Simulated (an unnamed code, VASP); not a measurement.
# Cu2O in two plane-wave programs

Aim: how closely do two programs agree when they are given the same cell, functional and k mesh? The cell is taken from a series of runs on this material, whose earlier steps may have relaxed or scaled it; both programs get it as it stands.

Main program and level: unnamed code; plane waves, with VASP 6.6.1 beside it; zone-centre phonons at PBEsol.

## (1) The structure

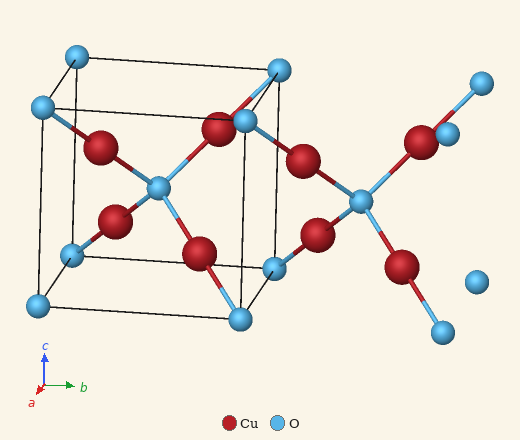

The starting structure, seen slightly off an axis (copper red, oxygen blue). 1×2×1 cells are drawn. Bonds to atoms that aren't drawn are left out. Some periodic images of atoms are drawn too.

As a file:

```xyz
6
Lattice="4.2600 0.0000 0.0000 0.0000 4.2600 0.0000 0.0000 0.0000 4.2600" Properties=species:S:1:pos:R:3 pbc="T T T"
Cu    1.0650    1.0650    1.0650
Cu    1.0650    3.1950    3.1950
Cu    3.1950    3.1950    1.0650
Cu    3.1950    1.0650    3.1950
O     0.0000    0.0000    0.0000
O     2.1300    2.1300    2.1300
```

## (2) VASP: zone-centre phonons, PBEsol

Second derivatives magnify differences that forces hide, and they need a tight electronic threshold.

Lines of VASP's logs that name or quote its potential files are left out.

Contents of INCAR:

```
SYSTEM = Cu2O
PREC = Accurate
ENCUT = 520
EDIFF = 1E-08
NELM = 100
ISMEAR = 0
SIGMA = 0.01
LREAL = .FALSE.
ALGO = Normal
GGA = PS
NBANDS = 34
LASPH = .TRUE.
LORBIT = 11
LWAVE = .FALSE.
LCHARG = .FALSE.
KPAR = 2
ISIF = 2
IBRION = 8
LEPSILON = .TRUE.
```

Contents of POSCAR:

```
Cu2O
1.0
    4.2600000000      0.0000000000      0.0000000000
    0.0000000000      4.2600000000      0.0000000000
    0.0000000000      0.0000000000      4.2600000000
Cu O
4 2
Direct
    0.2500000000      0.2500000000      0.2500000000
    0.2500000000      0.7500000000      0.7500000000
    0.7500000000      0.7500000000      0.2500000000
    0.7500000000      0.2500000000      0.7500000000
    0.0000000000      0.0000000000      0.0000000000
    0.5000000000      0.5000000000      0.5000000000
```

Contents of KPOINTS:

```
Automatic mesh
0
Gamma
6 6 6
0 0 0
```

Potentials, in the order of the species: Cu and O (PBE family, release 64).

On the command line:

```
$ mpirun -np 2 vasp_std
```

Numbers of over 12 decimals in the logs are rounded to 6 here.

The log of the run:

```text
[banner, memory and clock lines left out]
running    2 mpi-ranks, on    1 nodes
 distrk:  each k-point on    1 cores,    2 groups
 distr:  one band on    1 cores,    1 groups

 POSCAR found type information on POSCAR CuO
 POSCAR found :  2 types and       6 ions
|                                                                             |
|               ----> ADVICE to this user running VASP <----                  |
|                                                                             |
|     You enforced a specific xc type in the INCAR file but a different       |
|     [... a line on the potential file left out ...]
|     I HOPE YOU KNOW WHAT YOU ARE DOING!                                     |
|                                                                             |

 LDA part: xc-table for (Slater+PW92), standard interpolation
 POSCAR, INCAR and KPOINTS ok, starting setup
 FFT: planning ... GRIDC
 FFT: planning ... GRID_SOFT
 FFT: planning ... GRID
 WAVECAR not read
 entering main loop
       N       E                     dE             d eps       ncg     rms          rms(c)
DAV:   1     0.536207254820E+03    0.53621E+03   -0.25558E+04  1360   0.259E+03
DAV:   2     0.596411862887E+02   -0.47657E+03   -0.46162E+03  1370   0.479E+02
DAV:   3    -0.298263388377E+02   -0.89468E+02   -0.86140E+02  1876   0.229E+02
DAV:   4    -0.361621966665E+02   -0.63359E+01   -0.62287E+01  2084   0.682E+01
DAV:   5    -0.362329028883E+02   -0.70706E-01   -0.70614E-01  1922   0.894E+00    0.193E+01
DAV:   6    -0.338662649893E+02    0.23666E+01   -0.70249E+01  1754   0.158E+02    0.135E+01
DAV:   7    -0.298834805285E+02    0.39828E+01   -0.16616E+01  1776   0.101E+02    0.329E+00
DAV:   8    -0.299949718975E+02   -0.11149E+00   -0.22042E+00  1848   0.964E+00    0.158E+00
DAV:   9    -0.299691128694E+02    0.25859E-01   -0.13931E-01  1914   0.490E+00    0.886E-01
DAV:  10    -0.299567709983E+02    0.12342E-01   -0.70425E-02  1884   0.491E+00    0.277E-01
DAV:  11    -0.299554576971E+02    0.13133E-02   -0.70786E-03  2080   0.109E+00    0.500E-02
DAV:  12    -0.299554534356E+02    0.42615E-05   -0.71510E-04  1676   0.270E-01    0.316E-02
DAV:  13    -0.299554503919E+02    0.30437E-05   -0.22042E-04  1800   0.229E-01    0.153E-02
DAV:  14    -0.299554468752E+02    0.35167E-05   -0.22205E-05  1904   0.102E-01    0.443E-03
DAV:  15    -0.299554466761E+02    0.19906E-06   -0.11046E-06  2062   0.152E-02    0.248E-03
DAV:  16    -0.299554466482E+02    0.27908E-07   -0.50720E-07  1846   0.522E-03    0.263E-04
DAV:  17    -0.299554466574E+02   -0.91650E-08   -0.42026E-08  1202   0.207E-03
   1 F= -.29955447E+02 E0= -.29955447E+02  d E =-.251112E-38
 Linear response reoptimize wavefunctions to high precision
DAV:   1    -0.299554466742E+02   -0.16821E-07   -0.17456E-09   784   0.559E-04
DAV:   2    -0.299554466744E+02   -0.19736E-09   -0.12393E-09   768   0.333E-04
DAV:   3    -0.299554466744E+02    0.13642E-10   -0.41651E-10   746   0.209E-04
 Linear response G [H, r] |phi>, progress :
  Direction:   1
       N       E                     dE             d eps       ncg     rms
RMM:   1    -0.159620928141E+03   -0.15962E+03   -0.42184E+02  2016   0.381E+02
RMM:   2    -0.153775245590E+03    0.58457E+01   -0.25023E+01  1719   0.808E+01
RMM:   3    -0.158164168867E+03   -0.43889E+01   -0.19666E+01  2100   0.301E+01
RMM:   4    -0.158642739584E+03   -0.47857E+00   -0.14743E+00  2068   0.609E+00
RMM:   5    -0.158680562519E+03   -0.37823E-01   -0.16923E-01  2164   0.173E+00
RMM:   6    -0.158684701171E+03   -0.41387E-02   -0.22374E-02  2248   0.491E-01
RMM:   7    -0.158685603248E+03   -0.90208E-03   -0.37072E-03  2199   0.168E-01
RMM:   8    -0.158685719312E+03   -0.11606E-03   -0.74009E-04  2213   0.670E-02
RMM:   9    -0.158685738403E+03   -0.19091E-04   -0.22837E-04  2195   0.326E-02
RMM:  10    -0.158685744127E+03   -0.57234E-05   -0.17257E-04  2108   0.222E-02
RMM:  11    -0.158685743364E+03    0.76244E-06   -0.14785E-04  1974   0.179E-02
RMM:  12    -0.158685743987E+03   -0.62315E-06   -0.15013E-04  1781   0.179E-02
RMM:  13    -0.158685744331E+03   -0.34327E-06   -0.15266E-04  1731   0.180E-02
RMM:  14    -0.158685744850E+03   -0.51982E-06   -0.15765E-04  1730   0.179E-02
 Linear response G [H, r] |phi>, progress :
  Direction:   2
       N       E                     dE             d eps       ncg     rms
RMM:   1    -0.159027307697E+03   -0.15903E+03   -0.41545E+02  2063   0.380E+02
RMM:   2    -0.156360226466E+03    0.26671E+01   -0.25616E+01  1706   0.780E+01
RMM:   3    -0.160418149605E+03   -0.40579E+01   -0.19403E+01  2117   0.299E+01
RMM:   4    -0.160917205329E+03   -0.49906E+00   -0.14257E+00  2072   0.610E+00
RMM:   5    -0.160954084566E+03   -0.36879E-01   -0.16436E-01  2186   0.179E+00
RMM:   6    -0.160958260990E+03   -0.41764E-02   -0.22426E-02  2242   0.503E-01
[...]
RMM:  10    -0.240431092230E+01   -0.16973E-06   -0.65719E-07  1750   0.234E-03
RMM:  11    -0.240431093431E+01   -0.12006E-07   -0.23446E-07  1592   0.117E-03
RMM:  12    -0.240431094889E+01   -0.14585E-07   -0.34538E-07  1408   0.981E-04
RMM:  13    -0.240431095474E+01   -0.58472E-08   -0.39615E-07  1283   0.912E-04
RMM:  14    -0.240431095594E+01   -0.12003E-08   -0.40423E-07  1189   0.968E-04
RMM:  15    -0.240431095629E+01   -0.35248E-09   -0.40626E-07  1234   0.969E-04
[...]
RMM:  11    -0.197800885097E+01   -0.22614E-04   -0.26421E-06  4425   0.259E-03    0.415E-04
RMM:  12    -0.197801781779E+01   -0.89668E-05   -0.25883E-06  4116   0.149E-03    0.804E-05
RMM:  13    -0.197802163574E+01   -0.38180E-05   -0.27870E-06  4504   0.113E-03    0.346E-05
RMM:  14    -0.197802236716E+01   -0.73142E-06   -0.27962E-06  3868   0.103E-03    0.130E-05
RMM:  15    -0.197802310670E+01   -0.73954E-06   -0.27811E-06  3549   0.105E-03    0.794E-06
 change of polarisation eV/A/(eV/A) component  2 :    -0.332     3.818    -0.209
 dielectric tensor                  component  2 :    -0.777     9.937    -0.490
 Linear response to external field, progress :
  Direction:   3
       N       E                     dE             d eps       ncg     rms          rms(c)
RMM:   1    -0.904916976229E+00   -0.90492E+00   -0.40286E+00  3043   0.327E+01
RMM:   2    -0.176225270734E+01   -0.85734E+00    0.15903E+00  3388   0.707E+00    0.151E+00
RMM:   3    -0.188341694173E+01   -0.12116E+00    0.41011E-01  3464   0.362E+00    0.865E-01
RMM:   4    -0.196975264085E+01   -0.86336E-01   -0.37425E-02  3880   0.221E+00    0.106E-01
RMM:   5    -0.197292768053E+01   -0.31750E-02    0.53716E-04  3922   0.879E-01    0.741E-02
RMM:   6    -0.197567144909E+01   -0.27438E-02   -0.81994E-04  3692   0.399E-01    0.364E-02
RMM:   7    -0.197775499569E+01   -0.20835E-02   -0.32054E-04  3665   0.201E-01    0.817E-03
RMM:   8    -0.197789885432E+01   -0.14386E-03   -0.20258E-04  4354   0.846E-02    0.555E-03
RMM:   9    -0.197812400412E+01   -0.22515E-03   -0.16467E-05  4311   0.202E-02    0.254E-03
RMM:  10    -0.197798353173E+01    0.14047E-03   -0.17434E-07  4340   0.841E-03    0.904E-04
RMM:  11    -0.197800586677E+01   -0.22335E-04    0.74751E-07  4421   0.259E-03    0.416E-04
RMM:  12    -0.197801548616E+01   -0.96194E-05    0.15766E-06  4090   0.149E-03    0.863E-05
RMM:  13    -0.197801918936E+01   -0.37032E-05    0.17459E-06  4503   0.113E-03    0.338E-05
RMM:  14    -0.197801996947E+01   -0.78012E-06    0.17233E-06  3908   0.103E-03    0.146E-05
RMM:  15    -0.197802080288E+01   -0.83340E-06    0.16836E-06  3671   0.104E-03    0.863E-06
 change of polarisation eV/A/(eV/A) component  3 :    -0.219    -0.322     3.818
 dielectric tensor                  component  3 :    -0.513    -0.755     9.937
 Linear response DOF=           2
 Linear response progress:
  Degree of freedom:   1/  2
       N       E                     dE             d eps       ncg     rms          rms(c)
RMM:   1    -0.248586079388E+00   -0.24859E+00   -0.29643E-01  7191   0.654E+00
RMM:   2    -0.243123609679E+00    0.54625E-02   -0.11554E-02  5886   0.128E+00    0.157E-01
RMM:   3    -0.243597978090E+00   -0.47437E-03   -0.29703E-03  6974   0.351E-01    0.984E-02
RMM:   4    -0.243925252474E+00   -0.32727E-03   -0.41557E-04  6952   0.133E-01    0.136E-02
RMM:   5    -0.243893510596E+00    0.31742E-04   -0.14476E-05  7109   0.285E-02    0.679E-03
RMM:   6    -0.243896609483E+00   -0.30989E-05   -0.77336E-06  6338   0.872E-03    0.392E-03
RMM:   7    -0.243898807790E+00   -0.21983E-05   -0.32057E-06  6002   0.999E-03    0.232E-03
RMM:   8    -0.243897992972E+00    0.81482E-06   -0.80022E-07  5971   0.638E-03    0.425E-04
RMM:   9    -0.243893750009E+00    0.42430E-05   -0.78113E-08  7397   0.228E-03    0.241E-04
RMM:  10    -0.243892889218E+00    0.86079E-06   -0.59044E-07  7482   0.714E-04    0.163E-04
RMM:  11    -0.243892082338E+00    0.80688E-06   -0.48159E-08  7371   0.466E-04    0.954E-05
RMM:  12    -0.243891898037E+00    0.18430E-06   -0.95294E-07  6855   0.451E-04    0.529E-05
RMM:  13    -0.243891626897E+00    0.27114E-06   -0.47888E-07  8222   0.444E-04    0.120E-05
RMM:  14    -0.243891581195E+00    0.45702E-07   -0.64661E-07  8432   0.386E-04    0.967E-06
RMM:  15    -0.243891488523E+00    0.92672E-07   -0.28264E-07  7870   0.376E-04    0.809E-06
RMM:  16    -0.243891452446E+00    0.36078E-07   -0.45191E-07  8766   0.379E-04    0.202E-06
RMM:  17    -0.243891426509E+00    0.25937E-07   -0.29782E-07  9140   0.374E-04    0.785E-07
RMM:  18    -0.243891422437E+00    0.40714E-08   -0.33799E-07  7467   0.371E-04    0.960E-08
 first order change of Fermi-energy  -0.11768E-03
 force on displaced ion       1 direction 1 :  -9.448  -7.728  -7.728
 Born effective charge ion    1 direction 1 :   0.852   0.403   0.403
 Linear response progress:
  Degree of freedom:   2/  2
       N       E                     dE             d eps       ncg     rms          rms(c)
RMM:   1    -0.372940960336E+00   -0.37294E+00    0.44047E-01  7499   0.477E+00
RMM:   2    -0.361982135826E+00    0.10959E-01   -0.22819E-02  4057   0.177E+00    0.141E-01
RMM:   3    -0.364018981294E+00   -0.20368E-02   -0.87613E-03  4903   0.590E-01    0.742E-02
RMM:   4    -0.364480590535E+00   -0.46161E-03   -0.98785E-04  4364   0.327E-01    0.816E-02
RMM:   5    -0.365147314823E+00   -0.66672E-03   -0.37009E-04  4385   0.187E-01    0.164E-02
RMM:   6    -0.365212961029E+00   -0.65646E-04   -0.19623E-04  5687   0.690E-02    0.810E-03
RMM:   7    -0.365183752513E+00    0.29209E-04   -0.41185E-06  5304   0.156E-02    0.706E-03
RMM:   8    -0.365171501987E+00    0.12251E-04   -0.15910E-06  5467   0.826E-03    0.172E-03
RMM:   9    -0.365151392785E+00    0.20109E-04    0.11878E-08  5595   0.413E-03    0.562E-04
RMM:  10    -0.365146795399E+00    0.45974E-05    0.22759E-07  5649   0.165E-03    0.367E-04
RMM:  11    -0.365146307748E+00    0.48765E-06   -0.58619E-08  4964   0.794E-04    0.109E-04
RMM:  12    -0.365145960382E+00    0.34737E-06    0.22065E-08  5561   0.587E-04    0.473E-05
RMM:  13    -0.365145854069E+00    0.10631E-06   -0.44610E-07  5905   0.517E-04    0.257E-05
RMM:  14    -0.365145827193E+00    0.26876E-07   -0.42497E-07  5613   0.465E-04    0.131E-05
RMM:  15    -0.365145732201E+00    0.94992E-07   -0.47103E-07  6446   0.467E-04    0.183E-06
RMM:  16    -0.365145684190E+00    0.48011E-07   -0.43661E-07  6724   0.455E-04    0.243E-06
RMM:  17    -0.365145716580E+00   -0.32391E-07   -0.46982E-07  6785   0.450E-04    0.238E-07
RMM:  18    -0.365145719010E+00   -0.24296E-08   -0.47053E-07  6248   0.449E-04    0.241E-07
RMM:  19    -0.365145717744E+00    0.12659E-08   -0.47271E-07  5113   0.449E-04    0.369E-08
 first order change of Fermi-energy   0.14931E-03
 force on displaced ion       5 direction 1 : -16.987  -0.000  -0.000
 Born effective charge ion    5 direction 1 :  -1.718   0.000   0.000
 Born effective charges drift removed
 Linear response finished
```

(Continued in part 2 of 3.)

[Lines on the potential files, build, host, timing and source positions are cut from VASP's logs without a mark.]

[Logs are printed without paths, hosts, clocks, repeated set-up lines and the standing remarks that a program may print on its own settings, such as how far it seeks lower states.]

[Hosts, paths, dates, database ids (printed as entryN), source tags and the programs' standing remarks are cut or masked in the printed files.]
